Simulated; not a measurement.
**Quasiparticle gap of AlH3 (R-3c)**

Aim: the quasiparticle gap of AlH3 (R-3c), starting from r2SCAN.

Program: an electronic-structure code. Level of theory: r2SCAN, then G0W0 on it, plane waves, PAW. Results are calculated unless marked as measured.

**1. The structure**

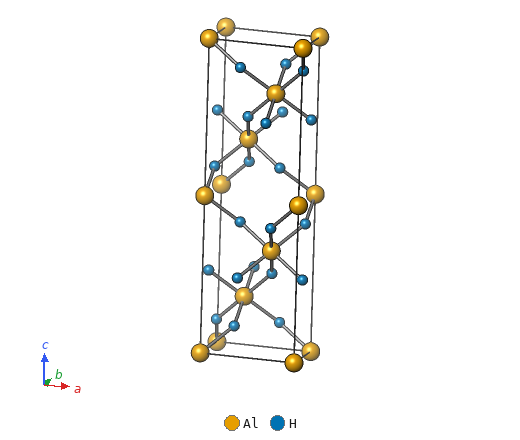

The cell as given, slightly off an axis (aluminium orange, hydrogen blue). This picture shows the conventional cell, with its axes. Bonds to atoms that aren't drawn are left out. Some periodic images of atoms are drawn too.

The cell and positions come from the Crystallography Open Database and are kept as given unless a step says otherwise. The default PAW set here is soft_2. Its files were made with PBE.

**2. Bands along the symmetry lines**

Levels along a band path and on the mesh show where this functional puts the band edges.

This step: DFT, r2SCAN, plane waves, PAW.

File input.yaml:

```yaml
crystal:
  lattice:
    - [2.22465, 1.2844022764, 3.9345666667]
    - [-2.22465, 1.2844022764, 3.9345666667]
    - [0.0, -2.5688045527, 3.9345666667]
  atoms:
    - { symbol: Al, position: [0.0, 0.0, 0.0] }
    - { symbol: Al, position: [0.5, 0.5, 0.5] }
    - { symbol: H, position: [0.878, 0.622, 0.25] }
    - { symbol: H, position: [0.25, 0.878, 0.622] }
    - { symbol: H, position: [0.622, 0.25, 0.878] }
    - { symbol: H, position: [0.122, 0.378, 0.75] }
    - { symbol: H, position: [0.75, 0.122, 0.378] }
    - { symbol: H, position: [0.378, 0.75, 0.122] }
kpoints:
  mp_grid: { grid: [6, 6, 6] }
  band_path:
    path:
      - [[0.0, 0.0, 0.0], [0.5, 0.5, 0.5], [0.76229103, 0.23770897, 0.5]]
      - [[0.5, -0.23770897, 0.23770897], [0.5, 0.0, 0.0], [0.0, 0.0, 0.0], [0.36885449, -0.36885449, 0.0]]
      - [[0.63114551, 0.0, 0.36885449], [0.5, 0.0, 0.5], [0.0, 0.0, 0.0]]
    npoints: 10
hamiltonian:
  xc: r2scan
scf:
  occupations: { method: fermi_dirac, width: 0.02 }
  n_extra_bands: 6
output:
  eigenvalues: true
  forces: true
  stress: true
  write_density: true
  write_potential: true
  elf: true
  volumetric_format: npy
```

The run is started by

```bash
$ dft run input.yaml --threads 3 --pin off --max-ram 64512MiB --backend cuda --events-out ev --progress --plain --runs-dir out --devices 1 --max-vram 24GiB  # rebuilt from the run's record
```

Numbers of over 12 decimals in the logs are rounded to 6 here.

Output:

```text
scf.n_extra_bands = 6 over 6 filled bands (N_el = 12.0): the run solves 12 bands
GPUs: using 1 of 1 available (devices: 1).
Engine: dft, x86_64-unknown-linux-gnu
Pseudopotentials: kind: paw
Pseudopotential: Al, paw, valence charge 3, recommended cutoff 500 eV (meta_gga), Al.paw
Pseudopotential: H, paw, valence charge 1, recommended cutoff 500 eV (meta_gga), H.paw
Functional definition: r2SCAN
  parameter k0 = 0.174
  parameter k1 = 0.065
  parameter a1 = 4.9479
  exchange = r2scan_x(k0 = k0, k1 = k1, a1 = a1)
  correlation = r2scan_c
device memory: the entry about to start is reckoned to put 1.2 GiB on a device that reports 64.2 GiB free (of which the cap on the GPU budget leaves the run 24.0 GiB)
GPU FFT provider: cuFFT
GPU libraries: cuBLAS 13.8.2, cuFFT 12.4.0, cuSOLVER 12.3.4
Crystal: 8 atoms, lattice volume = 67.454 Å³
Basis set: ecut = 500 eV, 1701 PW (Γ), exchange–correlation on 144×144×144 points (64 copies of the dense FFT grid, shifted against one another)
Bands: 12, of which v1, the nominal top of the filled ones, is band 6 counted from 1 (5 counted from 0)
Symmetry: 12 space group operations
Space group: R-3c (ITA 167), of the structure as read, at distance tolerance 4.1e-5 Å
k-points: 32 of 216
Non-local potential: Al, projectors of the file, l = 0: 2, l = 1: 2, l = 2: 1
Non-local potential: H, projectors of the file, l = 0: 2, l = 1: 1
PAW form: soft (Blöchl's): semilocal exchange-correlation on the pseudo side does not see the compensation charge
PAW frozen core: Al, regenerated for the run's functional (the file was generated under x = pbe(κ = 0.804, μ = 0.219515), c = pbe(β = 0.066725))
PAW one-centre angular grid: Al, 302 points (default); XC on 160 Gauss nodes
PAW one-centre angular grid: H, 302 points (default); XC on 160 Gauss nodes
Initial density: superposition of atomic densities (neutral atoms: chi_scale 0, normalization atom), corrected by the library's trained network
Initial wavefunctions: pseudopotential atomic-orbital guess
GPU buffer pool allocated for 46656 grid points (all kernels)
GPU transforms: local potential and band sums: pruned to the plane-wave sphere, on 36×36×36
Functional: x = r2scan, c = r2scan; τ floored in thin density (d = 2e-4 eV/Å³)
SCF iter   1: F=—  HF=-1177.012520 eV  |F-HF|=—  |Δ(HF+E_count)|=         —  Δρ=4.09e-3  dr2=1.14e-2  dr2_τ=3.12e-2  ethr=1.77e-3  ⟨swp⟩=6.8  Hψ=2866  notcnv=0
preconditioner: auto → none  [insulator: Δε(μ)=2.805 eV  Ē_g=11.010 eV  σ=0.020 eV  W_gap=1.00  n_scr=14 (ndim 8)  ℏωp=15.7 eV  f_vac=0.000  D(μ)=0.00/eV (n_scr^D=0)  ε∞_Penn≈3.0]
SCF iter   2: F=—  HF=-1177.042284 eV  |F-HF|=—  |Δ(HF+E_count)|=   2.98e-2  Δρ=3.34e-3  dr2=6.80e-3  dr2_τ=5.94e-5  ethr=9.51e-5  ⟨swp⟩=2.7  Hψ=1026  notcnv=0  defer=32
SCF iter   3: F=—  HF=-1177.041986 eV  |F-HF|=—  |Δ(HF+E_count)|=   2.98e-4  Δρ=2.03e-3  dr2=2.22e-3  dr2_τ=3.83e-5  ethr=5.67e-5  ⟨swp⟩=2.0  Hψ=705  notcnv=0  defer=32
SCF iter   4: F=—  HF=-1177.042503 eV  |F-HF|=—  |Δ(HF+E_count)|=   5.17e-4  Δρ=7.14e-4  dr2=2.64e-4  dr2_τ=3.99e-6  ethr=1.85e-5  ⟨swp⟩=3.0  Hψ=704  notcnv=0  defer=32
SCF iter   5: F=—  HF=-1177.042485 eV  |F-HF|=—  |Δ(HF+E_count)|=   1.73e-5  Δρ=5.35e-5  dr2=1.68e-6  dr2_τ=4.57e-8  ethr=2.20e-6  ⟨swp⟩=2.0  Hψ=544  notcnv=0  defer=32
SCF iter   6: F=—  HF=-1177.042497 eV  |F-HF|=—  |Δ(HF+E_count)|=   1.15e-5  Δρ=1.44e-5  dr2=1.01e-7  dr2_τ=1.57e-9  ethr=1.40e-8  ⟨swp⟩=2.6  Hψ=562  notcnv=0  defer=32
SCF iter   7: F=-1177.042497 eV  HF=-1177.042497 eV  |F-HF|=2.49e-10  |Δ(HF+E_count)|=   1.28e-7  Δρ=2.72e-6  dr2=3.60e-9  dr2_τ=8.00e-11  ethr=8.33e-10  ⟨swp⟩=12.0  Hψ=2619  notcnv=0
SCF 1 converged in 7 iterations: F = -1177.042497 eV  dr2 = 3.60e-9
  greatest PAW one-centre occupation: 0.379 electrons in one spin orbital (limit 2), on the Al atom at site 1 (counted from 0), in its partial waves of l = 0
device memory: the entry about to start is reckoned to put 1.9 GiB on a device that reports 64.0 GiB free (of which the cap on the GPU budget leaves the run 24.0 GiB)
NSCF: frozen V_eff on 73 k-points, pencils in batches of 32, up to order 56
SCF converged after 7 iterations
Free energy (F): -1177.042497 eV
Harris-Foulkes:  -1177.042497 eV  (|F-HF|=2.49e-10)
Internal energy: -1177.042497 eV  (E = F + TS)
E sigma→0 (E₀):  -1177.042497 eV
Fermi energy:    2.276427 eV
--- Per-component energies (eV) ---
  E_band       = -29.163216
  E_kinetic    = 134.890731
  E_local      = -95.186250  (includes V_loc(G=0)·N_el)
  E_nonlocal   = 27.117166
  E_hartree    = 24.985501
  E_xc         = -130.148045
  E_vxc        = -140.682254  (∫ρ·V_xc dr)
  E_paw        = -949.418836  (= ΣΔE_a)
  E_vpaw       = -11.058670  (= ΣTr[D̂ρ^β])
  E_aug_tail   = -0.002798  (compensation charges beyond the density's cutoff)
  E_vtau       = 5.788202  (kinetic-family band-sum trace: ∫τ·v_τ [+ j·A + Jᵃ·Aᵃ] dr)
  E_ewald      = -189.159750
  E_core_change = -0.120216  (= ΣΔE_core)
  E_smearing   = -0.000000  (= −TS)
  E_closure    = -0.000000  (closes the sum)
  Σ components = -1177.042497   (vs F -1177.042497, Δ=0.00e0)
--- Forces (eV/Å), atoms counted from 1 ---
  atom   1  Al    -0.00000000     0.00000000     0.00000000
  atom   2  Al    -0.00000000     0.00000000     0.00000000
  atom   3  H     -0.03351195     0.00000000     0.00000000
  atom   4  H      0.01675598    -0.02902220     0.00000000
  atom   5  H      0.01675598     0.02902220    -0.00000000
  atom   6  H      0.03351195     0.00000000    -0.00000000
  atom   7  H     -0.01675598     0.02902220    -0.00000000
  atom   8  H     -0.01675598    -0.02902220     0.00000000
  max |Σ_I F_I| component: 1.39e-17 eV/Å
--- Stress (GPa, compression-positive) ---
       -0.948261       0.000000      -0.000000
        0.000000      -0.948261       0.000000
        0.000000       0.000000      -0.904504
  P = ⅓ Tr σ = -0.9337 GPa (-9.337 kbar)
--- Band table (eV; the first three rows and the last of 32) ---
  k-point 0: bands = [... 2 lower, -1.0294, -1.0294, 0.6783, 0.6783, 3.7252, 7.3563, 7.4029, 7.4029, ... 2 higher]
  k-point 1: bands = [... 2 lower, -1.4911, -1.0799, 0.3479, 0.4992, 4.3290, 6.9753, 7.2025, 7.7272, ... 2 higher]
  k-point 2: bands = [... 2 lower, -1.2522, -1.0938, -0.2879, -0.0292, 5.0045, 6.0607, 7.8545, 8.3670, ... 2 higher]
  k-point 31: bands = [... 2 lower, -0.4932, -0.4932, -0.4932, -0.4932, 6.3368, 6.3368, 9.8991, 9.8991, ... 2 higher]
```

Elapsed: 8.7 s, on 1 × NVIDIA H100 80GB HBM3 (shared by 3 runs) with 3 threads of AMD EPYC 7R13 (Zen 3), shared host; peak memory 1 GiB.

In the SCF lines HF is the Harris–Foulkes energy and dr2 the Hartree energy of the density residual, in eV; the loop may stop once dr2 is under the threshold and the program's other checks hold. Hψ counts applications of the Hamiltonian.

This step gave:

| Quantity | Value |
| --- | --- |
| pressure | -0.9337 GPa |
| filled bands | 6 |
| gap | 2.944 eV |
| valence top at | k = (0.566, 0.000, 0.434) |
| conduction bottom at | Γ |
| least direct gap | 3.047 eV |

Over mesh and path the gap is 2.944 eV, from k = (0.566, 0.000, 0.434) to k = Γ. The least direct gap found is 3.047 eV, at k = Γ. On the 6×6×6 mesh alone the same run gives 2.962 eV, so that mesh misses an edge of r2SCAN: 2.962 − 2.944 = +0.018 eV.

Electronic bands along the path, in eV, zero at the top of the highest nominally filled band; v1 is the highest filled band, c1 the lowest empty one:

```
     point     v4     v3     v2     v1    c1    c2    c3    c4
         Γ  -1.81  -1.81  -0.10  -0.10  2.94  6.58  6.62  6.62
         T  -1.27  -1.27  -1.27  -1.27  5.56  5.56  9.12  9.12
        H2  -3.98  -3.98  -0.70  -0.70  6.58  6.58  9.11  9.11
jump to H0  -3.98  -3.98  -0.70  -0.70  6.58  6.58  9.11  9.11
         L  -1.74  -1.74  -1.37  -1.37  4.62  4.62  8.32  8.32
         Γ  -1.81  -1.81  -0.10  -0.10  2.94  6.58  6.62  6.62
        S0  -4.21  -2.81  -2.07  -0.14  6.83  7.08  7.38  9.43
jump to S2  -4.21  -2.81  -2.07  -0.14  6.83  7.08  7.38  9.43
         F  -3.61  -3.20  -3.09  -0.03  6.13  8.13  8.55  8.65
         Γ  -1.81  -1.81  -0.10  -0.10  2.94  6.58  6.62  6.62
```

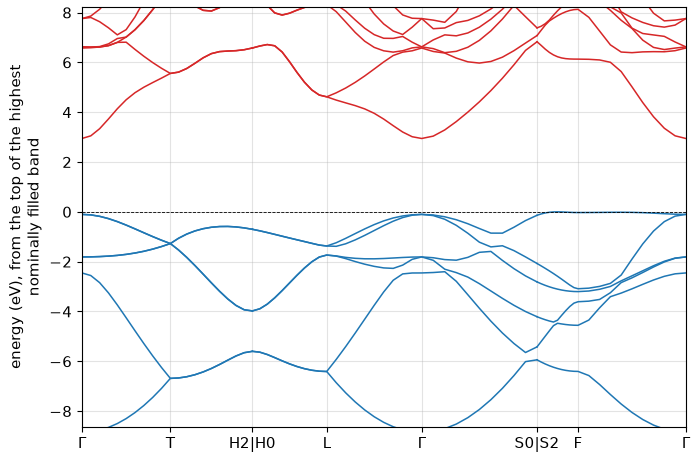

Electronic bands along the path; lines of filled and empty bands in two colours.

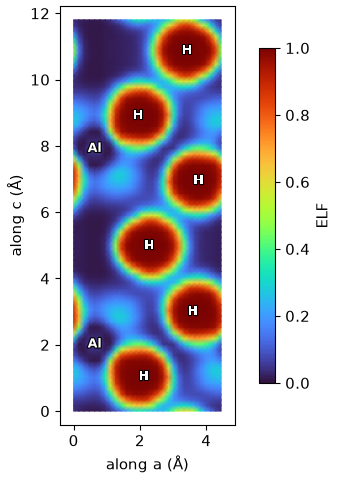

ELF in the ac plane of the conventional cell at fractional y = 0.000, with atoms of Al and H within 0.2 Å of it. It is the smooth field of the valence electrons, not physical close to the nuclei. The map starts off the cell's origin, so that atoms lie inside it.

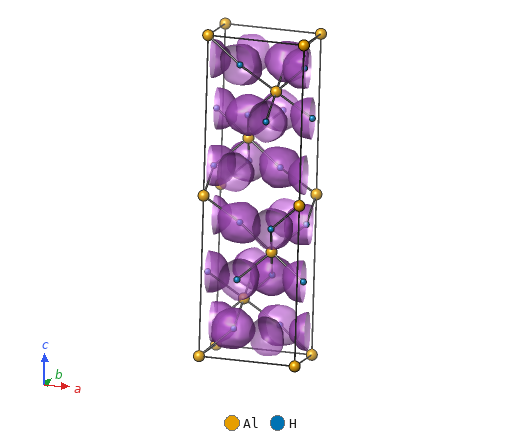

Surface of ELF = 0.85. Bonds to atoms that aren't drawn are left out.

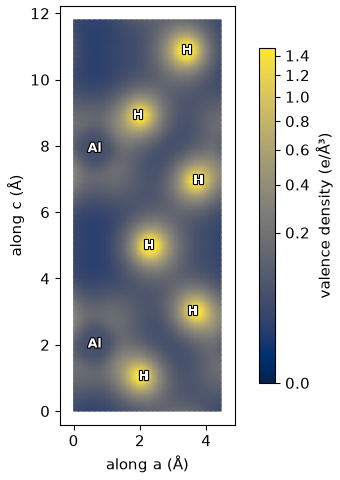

Valence density in the ac plane of the conventional cell at fractional y = 0.000, with atoms of Al and H within 0.2 Å of it. It is the smooth field of the valence electrons, not physical close to the nuclei. The map starts off the cell's origin, so that atoms lie inside it. The colour scale is stretched toward low values.

[end of part 1 of 2]

[Paths, hosts, dates, memory and timing lines, banners, echoed tables and standing remarks are left out of the program output.]

[Logs are printed without paths, hosts, clocks, repeated set-up lines and the standing remarks that a program may print on its own settings, such as how far it seeks lower states.]

[Runs of the session that timed out or met a known fault of the program may be left out.]

[Cells called generated may have been cut or substituted from an entry of the Crystallography Open Database or the Materials Project.]

[Hosts, paths, dates, database ids (printed as entryN), source tags and the programs' standing remarks are cut or masked in the printed files.]

[Where an RPA ε∞ is given, it is that of the G0W0 mesh and is not shown converged in it. Names of k-points follow the symmetry that the program found, which can be lower than the space group named. Band edges on a path are those of the sampled points; other points can move an edge, and change direct to indirect where valleys lie close.]

[Hybrid gaps are those of their k-mesh and are not shown converged in it.]
